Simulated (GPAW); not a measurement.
# Cuts through the bands of monolayer AlClO at fixed energy

A single sheet of AlClO, cut from the crystal (space group Pmmn), with relaxed atoms (a = 3.050 Å and b = 3.555 Å in the plane). Each panel shows, at one energy, how strongly the states near the upper side of the sheet fill the zone, whose edge is drawn. Taken from a PBEsol calculation by GPAW (a plane-wave cutoff of 500 eV and 8 × 8 × 1 k-points). Energies count from the highest filled state on the mesh of k-points.

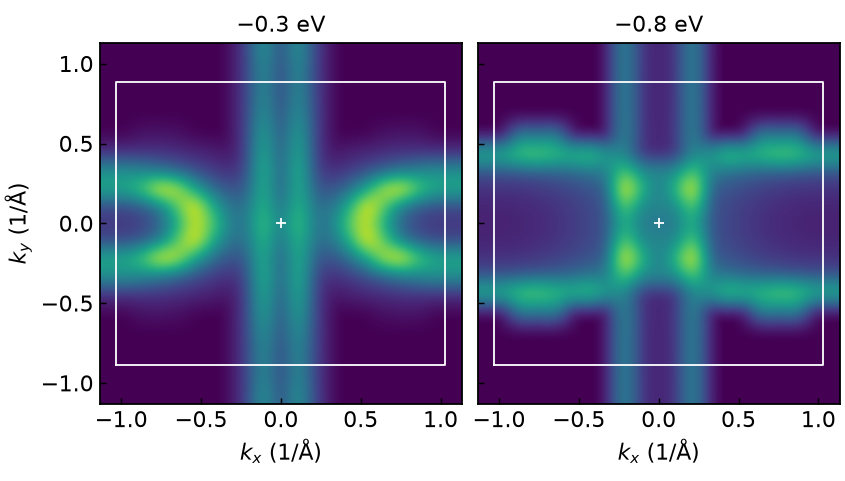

The weight is largest 0.6 1/Å from Γ for −0.3 eV and 0.3 1/Å from Γ for −0.8 eV.

The maps come from a grid 0.11 1/Å apart, with levels 160 meV wide and colours smoothed between the points, so contours are blurred, and faint weight can be the tail of states at nearby energies. Bright means much weight, and each panel has its own colour scale. Whether AlClO takes this crystal structure at room conditions isn't tested here. Spin–orbit coupling is left out.

What the underlying runs cost (GPAW, SCF and bands, PBEsol, AlClO, 6 atoms, k-mesh 8×8×1, cutoff 500 eV): 2 runs, 84 s to 2.8 min each, on 4 MPI ranks of Arm Neoverse V1, shared host.
